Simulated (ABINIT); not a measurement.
**GaN (P6_3mc): G0W0 with and without spin-orbit coupling**

Wanted: the effect of spin-orbit coupling on the quasiparticle gap of GaN (P6_3mc).

Calculated with ABINIT 10.8.3; PBE and many-body steps on it, plane waves.

The database entry behind the starting cell has ideal inner coordinates that were not refined, so it need not match the best structure at ambient conditions.

## (1) Starting point

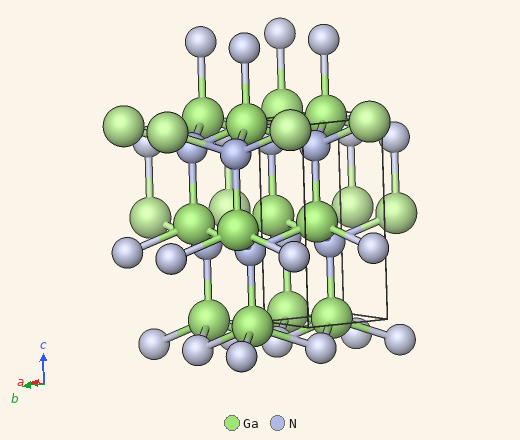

Start, viewed from a free direction; gallium green, nitrogen light blue. 2×2×1 cells are drawn. Some periodic images of atoms are drawn too.

The cell and positions come from the Crystallography Open Database and are kept as given unless a step says otherwise.

## (2) Empty states on the mesh, 3×3×2 mesh, 73 bands

This step: ABINIT 10.8.3; DFT, PBE, plane waves, norm-conserving pseudopotentials.

The sums over transitions need many empty states on a uniform mesh; this step solves for them.

Contents of run.abi:

```
acell 3*1.0 Angstrom
rprim 
  3.190000000016 -0.000000000004 0.000000000000
  -1.595000000005 2.762621038088 0.000000000000
  0.000000000000 0.000000000000 5.189000000000
ntypat 2
znucl 31 7
natom 4
typat 1 1 2 2
xred 
  0.666666666667 0.333333333333 0.000000000000
  0.333333333333 0.666666666667 0.500000000000
  0.666666666667 0.333333333333 0.375000000000
  0.333333333333 0.666666666667 0.875000000000
pp_dirpath "pseudos"
pseudos "Ga.upf, N.upf"
ecut 45
ngkpt 3 3 2
nshiftk 1
shiftk 0 0 0
kptopt 1
chksymbreak 0
iscf -2
irdden 1
istwfk *1
nband 73
nbdbuf 6
tolwfr 1e-09
nstep 60
prtvol 0
indata_prefix "in"
outdata_prefix "out"
tmpdata_prefix "tmp"
```

On the command line:

```sh
> OMP_NUM_THREADS=1 mpirun -n 6 abinit run.abi > log
```

Numbers of over 12 decimals in the logs are rounded to 6 here.

The log of the run:

```text
.Version 10.8.3 of ABINIT. v10.8.2 released Aug 2026.

 Symmetries : space group P6_3 m c (#186); Bravais hP (primitive hexag.)
[... echo of the input left out ...]
== DATASET  1 ==================================================================
-   mpi_nproc: 6, omp_nthreads: 1 (-1 if OMP is not activated)

--- !DatasetInfo
iteration_state: {dtset: 1, }
dimensions: {natom: 4, nkpt: 6, mband: 73, nsppol: 1, nspinor: 1, nspden: 1, mpw: 4506, }
cutoff_energies: {ecut:  45.0, pawecutdg:  -1.0, }
[...]
1.66326    1.66696    1.77222    1.78076    1.92296    1.98227    1.98227    2.02570
   2.08002    2.08266    2.08266    2.12921    2.12921    2.14362    2.25613    2.25620
   2.29022
 prteigrs : prtvol=0 or 1, do not print more k-points.

== END DATASET(S) ==============================================================
================================================================================

 -outvars: echo values of variables after computation  --------
            nband          73
             nkpt           6
          spgroup         186
 [... the other variables as echoed above ...]

 Calculation completed.
```

The job ended after 25 s (6 MPI ranks of AMD EPYC (Zen 3), shared host; peak memory 0.47 GiB; 2.1 min of CPU time).

Numbers from this step:

```yaml
gap: 1.919 eV
k_of_the_valence_top: 0, 0, 0
k_of_the_conduction_bottom: 0, 0, 0
least_direct_gap: 1.919 eV
k_points_computed: 6
lowest_point_of_the_top_converged_band_above_the_valence_top: 43.92 eV
```

On this mesh the gap is 1.919 eV.

The density comes from a self-consistent run that is not shown.

## (3) Screening, 3×3×2 mesh, 67 bands, screening to 119.7 eV

The RPA dielectric matrix is built and inverted for each q.

This step: RPA screening on PBE, plane waves, norm-conserving pseudopotentials.

Edit run.abi of step 2 so:

```diff
@@ -22,10 +22,11 @@
 chksymbreak 0
-iscf -2
-irdden 1
 istwfk *1
-nband 73
-nbdbuf 6
-tolwfr 1e-09
-nstep 60
-prtvol 0
+occopt 1
+irdwfk 1
+optdriver 3
+nband 67
+ecuteps 4.4
+inclvkb 0
+awtr 1
+symchi 1
 indata_prefix "in"
```

On the command line:

```sh
> OMP_NUM_THREADS=1 mpirun -n 8 abinit run.abi > log
```

The log of the run:

```text
.Version 10.8.3 of ABINIT. v10.8.2 released Aug 2026.

 Symmetries : space group P6_3 m c (#186); Bravais hP (primitive hexag.)
[... echo of the input left out ...]
== DATASET  1 ==================================================================
-   mpi_nproc: 8, omp_nthreads: 1 (-1 if OMP is not activated)

--- !DatasetInfo
iteration_state: {dtset: 1, }
dimensions: {natom: 4, nkpt: 6, mband: 67, nsppol: 1, nspinor: 1, nspden: 1, mpw: 4506, }
cutoff_energies: {ecut:  45.0, pawecutdg:  -1.0, }
electrons: {nelect:   5.20000000E+01, charge:   0.00000000E+00, occopt:   1.00000000E+00, tsmear:   1.00000000E-02, }

 SCREENING: Calculation of the susceptibility and dielectric matrices

 Based on a program developped by R.W. Godby, V. Olevano, G. Onida, and L. Reining.
 Incorporated in ABINIT by V. Olevano, G.-M. Rignanese, and M. Torrent.
.Using double precision arithmetic ; gwpc =  8

[... cell and pseudopotentials left out ...]
--------------------------------------------------------------------------------

 ==== K-mesh for the wavefunctions ====
 Number of points in the irreducible wedge :     6
[... list of points left out ...]
 Together with 12 symmetry operations and time-reversal symmetry
 yields    18 points in the full Brillouin Zone.

 ==== Q-mesh for the screening function ====
 Number of points in the irreducible wedge :     6
[... list of points left out ...]
 Together with 12 symmetry operations and time-reversal symmetry
 yields    18 points in the full Brillouin Zone.

 setmesh: FFT mesh size selected  =    24x   24x   40
          total number of points  =        23040

 vcoul_init : cutoff-mode = AUXILIARY_FUNCTION
 q-points for optical limit:   1
     1)      0.000010    0.000020    0.000030

- screening: taking advantage of time-reversal symmetry
- Maximum band index for partially occupied states nbvw = 26
- Remaining bands to be divided among processors   nbcw = 41
- Number of bands treated by each node ~5

 Number of electrons calculated from density =   52.0000; Expected =   52.0000
 average of density, n =  0.168504
 r_s =    1.1231
 omega_plasma =   39.5969 [eV]

 calculating chi0 at frequencies [eV] :
  1    0.000000E+00    0.000000E+00
  2    0.000000E+00    3.959690E+01

--------------------------------------------------------------------------------
  q-point number  1        q = ( 0.000000, 0.000000, 0.000000) [r.l.u.]
--------------------------------------------------------------------------------
[... chi0 elements left out ...]
 For q-point:  0.000010 0.000020 0.000030
  dielectric constant =  16.1620
  dielectric constant without local fields =  17.2841

  Average fulfillment of the sum rule on Im[epsilon] for q-point    1 :     25.74  [%]
[... wings left out ...]
  q-point number  2        q = ( 0.333333, 0.000000, 0.000000) [r.l.u.]
--------------------------------------------------------------------------------
[... chi0 elements left out ...]
  Average fulfillment of the sum rule on Im[epsilon] for q-point    2 :     29.57  [%]

 [... 4 further q-points ...]
```

Run time: 18 s. Hardware: 8 MPI ranks; peak memory 1.2 GiB.

Numbers from this step:

```yaml
eps_infinity_with_local_fields_on_this_mesh_along_the_program_s_q_direction: 16.16
the_same_without_local_fields: 17.28
plasma_frequency: 39.60 eV
plane_waves_in_the_screening_matrix: 135
```

Local fields lower ε∞ by 6 %. On a Γ-centred mesh this coarse the value itself is usually too large, while a short band sum pulls it down.

## (4) Scalar-relativistic

The self-energy is evaluated for the states that the input lists, and the levels follow from it, in one-shot runs by the linearised quasiparticle equation.

This step: G0W0 on PBE, plane waves, norm-conserving pseudopotentials.

Edit run.abi of step 3 so:

```diff
@@ -25,8 +25,15 @@
 irdwfk 1
-optdriver 3
+optdriver 4
 nband 67
+gwcalctyp 0
+ecutsigx 45
+symsigma 1
+nkptgw 1
+kptgw 
+  0.0000000000 0.0000000000 0.0000000000
+bdgw 
+  25 28
 ecuteps 4.4
-inclvkb 0
-awtr 1
-symchi 1
+irdscr 1
+ppmodel 1
 indata_prefix "in"
```

The log of the run:

```text
.Version 10.8.3 of ABINIT. v10.8.2 released Aug 2026.

 Symmetries : space group P6_3 m c (#186); Bravais hP (primitive hexag.)
[... echo of the input left out ...]
== DATASET  1 ==================================================================
-   mpi_nproc: 8, omp_nthreads: 1 (-1 if OMP is not activated)

--- !DatasetInfo
iteration_state: {dtset: 1, }
dimensions: {natom: 4, nkpt: 6, mband: 67, nsppol: 1, nspinor: 1, nspden: 1, mpw: 4506, }
cutoff_energies: {ecut:  45.0, pawecutdg:  -1.0, }
electrons: {nelect:   5.20000000E+01, charge:   0.00000000E+00, occopt:   1.00000000E+00, tsmear:   1.00000000E-02, }

 SIGMA: Calculation of the GW corrections

 Based on a program developped by R.W. Godby, V. Olevano, G. Onida, and L. Reining.
 Incorporated in ABINIT by V. Olevano, G.-M. Rignanese, and M. Torrent.
.Using double precision arithmetic ; gwpc =  8

[... cell and pseudopotentials left out ...]
--------------------------------------------------------------------------------

 ==== K-mesh for the wavefunctions ====
 Number of points in the irreducible wedge :     6
[... list of points left out ...]
 Together with 12 symmetry operations and time-reversal symmetry
 yields    18 points in the full Brillouin Zone.

 ==== Q-mesh for screening function ====
 Number of points in the irreducible wedge :     6
[... list of points left out ...]
 Together with 12 symmetry operations and time-reversal symmetry
 yields    18 points in the full Brillouin Zone.

 vcoul_init : cutoff-mode = AUXILIARY_FUNCTION
 q-points for optical limit:   1
     1)      0.000010    0.000020    0.000030
 setmesh: FFT mesh size selected  =    32x   32x   60
          total number of points  =        61440

 Number of electrons calculated from density =   52.0000; Expected =   52.0000
 average of density, n =  0.168504
 r_s =    1.1231
 omega_plasma =   39.5969 [eV]

 === KS Band Gaps ===
  >>>> For spin  1
   Minimum direct gap =   1.9190 [eV], located at k-point      :   0.0000  0.0000  0.0000
   Fundamental gap    =   1.9190 [eV], Top of valence bands at :   0.0000  0.0000  0.0000
                                       Bottom of conduction at :   0.0000  0.0000  0.0000
 SIGMA fundamental parameters:
 PLASMON POLE MODEL  1
 number of plane-waves for SigmaX                 4427
 number of plane-waves for SigmaC and W            135
 number of plane-waves for wavefunctions          4427
 number of bands                                    67
 number of independent spin polarizations            1
 number of spinorial components                      1
 number of k-points in IBZ                           6
 number of q-points in IBZ                           6
 number of symmetry operations                      12
 number of k-points in BZ                           18
 number of q-points in BZ                           18
 number of frequencies for dSigma/dE                 9
 frequency step for dSigma/dE [eV]                0.25
 number of omega for Sigma on real axis              0
 max omega for Sigma on real axis  [eV]           0.00
 zcut for avoiding poles [eV]                     0.10

 EPSILON^-1 parameters (SCR file):
 dimension of the eps^-1 matrix on file            135
 dimension of the eps^-1 matrix used               135
 number of plane-waves for wavefunctions          4427
 number of bands                                    67
 number of q-points in IBZ                           6
 number of frequencies                               2
 number of real frequencies                          1
 number of imag frequencies                          1

 matrix elements of self-energy operator (all in [eV])

 Perturbative Calculation

--- !SelfEnergy_ee
iteration_state: {dtset: 1, }
kpoint     : [   0.000,    0.000,    0.000, ]
spin       : 1
KS_gap     :    1.919
QP_gap     :    2.496
Delta_QP_KS:    0.577
data: !SigmaeeData |
     Band     E0 <VxcDFT>   SigX SigC(E0)      Z dSigC/dE  Sig(E)    E-E0       E
       25   6.903 -19.100 -22.606   3.888   0.799  -0.252 -18.795   0.305   7.207
       26   6.903 -19.100 -22.606   3.888   0.799  -0.252 -18.795   0.305   7.207
       27   8.822 -14.182  -9.590  -3.523   0.824  -0.213 -13.300   0.881   9.703
       28  11.172 -13.937  -8.620  -4.042   0.833  -0.200 -12.875   1.063  12.235

== END DATASET(S) ==============================================================
================================================================================

 -outvars: echo values of variables after computation  --------
           etotal      0.0000000000E+00
            nband          67
             nkpt           6
          spgroup         186
 [... the other variables as echoed above ...]

 Calculation completed.
```

Run time: 11 s. Hardware: 8 MPI ranks; peak memory 0.91 GiB.

This step gave:

```
G0W0 gap on the points computed              : 2.496 eV
starting gap on the mesh                     : 1.919 eV
k of the valence top                         : 0, 0, 0
k of the conduction bottom                   : 0, 0, 0
Z at the valence top                         : 0.799
Z at the conduction bottom                   : 0.824
least direct G0W0 gap on the computed points : 2.496 eV
```

The gap on the mesh goes from 1.92 eV to 2.50 eV, a correction of +0.58 eV.

## (5) Empty states on the mesh, 3×3×2 mesh, 146 bands

This step: DFT, PBE with spin-orbit coupling, plane waves, norm-conserving pseudopotentials.

Edit run.abi of step 4 so:

```diff
@@ -17,2 +17,3 @@
 ecut 45
+nspinor 2
 ngkpt 3 3 2
@@ -22,18 +23,10 @@
 chksymbreak 0
+iscf -2
+irdden 1
 istwfk *1
-occopt 1
-irdwfk 1
-optdriver 4
-nband 67
-gwcalctyp 0
-ecutsigx 45
-symsigma 1
-nkptgw 1
-kptgw 
-  0.0000000000 0.0000000000 0.0000000000
-bdgw 
-  25 28
-ecuteps 4.4
-irdscr 1
-ppmodel 1
+nband 146
+nbdbuf 12
+tolwfr 1e-09
+nstep 60
+prtvol 0
 indata_prefix "in"
```

On the command line:

```sh
> OMP_NUM_THREADS=1 mpirun -n 6 abinit run.abi > log
```

The log of the run:

```text
.Version 10.8.3 of ABINIT. v10.8.2 released Aug 2026.

 Symmetries : space group P6_3 m c (#186); Bravais hP (primitive hexag.)
[... echo of the input left out ...]
== DATASET  1 ==================================================================
-   mpi_nproc: 6, omp_nthreads: 1 (-1 if OMP is not activated)

--- !DatasetInfo
iteration_state: {dtset: 1, }
dimensions: {natom: 4, nkpt: 6, mband: 146, nsppol: 1, nspinor: 2, nspden: 1, mpw: 4506, }
cutoff_energies: {ecut:  45.0, pawecutdg:  -1.0, }
[...]
2.08002    2.08002    2.08235    2.08235    2.08311    2.08311    2.12903    2.12903
   2.12935    2.12935    2.14362    2.14362    2.25559    2.25636    2.25685    2.25739
   2.28761    2.28992
 prteigrs : prtvol=0 or 1, do not print more k-points.

== END DATASET(S) ==============================================================
================================================================================

 -outvars: echo values of variables after computation  --------
            nband         146
             nkpt           6
          spgroup         186
 [... the other variables as echoed above ...]

 Calculation completed.
```

The job ended after 1.8 min (6 MPI ranks; peak memory 0.69 GiB).

This step gave:

```yaml
gap: 1.916 eV
k_of_the_valence_top: 0, 0, 0
k_of_the_conduction_bottom: 0, 0, 0
least_direct_gap: 1.916 eV
k_points_computed: 6
lowest_point_of_the_top_converged_band_above_the_valence_top: 43.91 eV
```

On this mesh the gap is 1.916 eV.

The density comes from a self-consistent run that is not shown, made with spin-orbit coupling and fully relativistic files.

## (6) Screening, 3×3×2 mesh, 134 bands, screening to 119.7 eV

This step: RPA screening on PBE with spin-orbit coupling, plane waves, norm-conserving pseudopotentials.

Edit run.abi of step 5 so:

```diff
@@ -23,10 +23,11 @@
 chksymbreak 0
-iscf -2
-irdden 1
 istwfk *1
-nband 146
-nbdbuf 12
-tolwfr 1e-09
-nstep 60
-prtvol 0
+occopt 1
+irdwfk 1
+optdriver 3
+nband 134
+ecuteps 4.4
+inclvkb 0
+awtr 1
+symchi 1
 indata_prefix "in"
```

On the command line:

```sh
> OMP_NUM_THREADS=1 mpirun -n 8 abinit run.abi > log
```

The log of the run:

```text
.Version 10.8.3 of ABINIT. v10.8.2 released Aug 2026.

 Symmetries : space group P6_3 m c (#186); Bravais hP (primitive hexag.)
[... echo of the input left out ...]
== DATASET  1 ==================================================================
-   mpi_nproc: 8, omp_nthreads: 1 (-1 if OMP is not activated)

--- !DatasetInfo
iteration_state: {dtset: 1, }
dimensions: {natom: 4, nkpt: 6, mband: 134, nsppol: 1, nspinor: 2, nspden: 1, mpw: 4506, }
cutoff_energies: {ecut:  45.0, pawecutdg:  -1.0, }
electrons: {nelect:   5.20000000E+01, charge:   0.00000000E+00, occopt:   1.00000000E+00, tsmear:   1.00000000E-02, }

 SCREENING: Calculation of the susceptibility and dielectric matrices

 Based on a program developped by R.W. Godby, V. Olevano, G. Onida, and L. Reining.
 Incorporated in ABINIT by V. Olevano, G.-M. Rignanese, and M. Torrent.
.Using double precision arithmetic ; gwpc =  8

[... cell and pseudopotentials left out ...]
--------------------------------------------------------------------------------

 ==== K-mesh for the wavefunctions ====
 Number of points in the irreducible wedge :     6
[... list of points left out ...]
 Together with 12 symmetry operations and time-reversal symmetry
 yields    18 points in the full Brillouin Zone.

 ==== Q-mesh for the screening function ====
 Number of points in the irreducible wedge :     6
[... list of points left out ...]
 Together with 12 symmetry operations and time-reversal symmetry
 yields    18 points in the full Brillouin Zone.

 setmesh: FFT mesh size selected  =    24x   24x   40
          total number of points  =        23040

 vcoul_init : cutoff-mode = AUXILIARY_FUNCTION
 q-points for optical limit:   1
     1)      0.000010    0.000020    0.000030

- screening: taking advantage of time-reversal symmetry
- Maximum band index for partially occupied states nbvw = 52
- Remaining bands to be divided among processors   nbcw = 82
- Number of bands treated by each node ~10

 Number of electrons calculated from density =   52.0000; Expected =   52.0000
 average of density, n =  0.168504
 r_s =    1.1231
 omega_plasma =   39.5969 [eV]

 calculating chi0 at frequencies [eV] :
  1    0.000000E+00    0.000000E+00
  2    0.000000E+00    3.959690E+01

--------------------------------------------------------------------------------
  q-point number  1        q = ( 0.000000, 0.000000, 0.000000) [r.l.u.]
--------------------------------------------------------------------------------
[... chi0 elements left out ...]
 For q-point:  0.000010 0.000020 0.000030
  dielectric constant =  16.1582
  dielectric constant without local fields =  17.2799

  Average fulfillment of the sum rule on Im[epsilon] for q-point    1 :     25.75  [%]
[... wings left out ...]
  q-point number  2        q = ( 0.333333, 0.000000, 0.000000) [r.l.u.]
--------------------------------------------------------------------------------
[... chi0 elements left out ...]
  Average fulfillment of the sum rule on Im[epsilon] for q-point    2 :     29.58  [%]

 [... 4 further q-points ...]
```

It took 76 s on 8 MPI ranks; peak memory 3.1 GiB.

This step gave:

```
ε∞ with local fields, on this mesh, along the program's q direction : 16.16
the same without local fields                                       : 17.28
plasma frequency                                                    : 39.60 eV
plane waves in the screening matrix                                 : 135
```

(Continued in part 2 of 2.)

[Paths, hosts, dates, memory and timing lines, banners, echoed tables and standing remarks are left out of the program output.]

[Logs are printed without paths, hosts, clocks, repeated set-up lines and the standing remarks that a program may print on its own settings, such as how far it seeks lower states.]

[Runs of the session that timed out or met a known fault of the program may be left out.]

[Hosts, paths, dates, database ids (printed as entryN), source tags and the programs' standing remarks are cut or masked in the printed files.]

[G0W0 gaps are taken among the corrected bands and points alone; a level outside them can change the order at an edge.]

[Where the unnamed code stands beside ABINIT at settings called matched, ABINIT's density can come from a denser mesh and the files from another edition; pairs whose starting gaps differed by over 0.03 eV were left out, so agreement reads better than it is.]
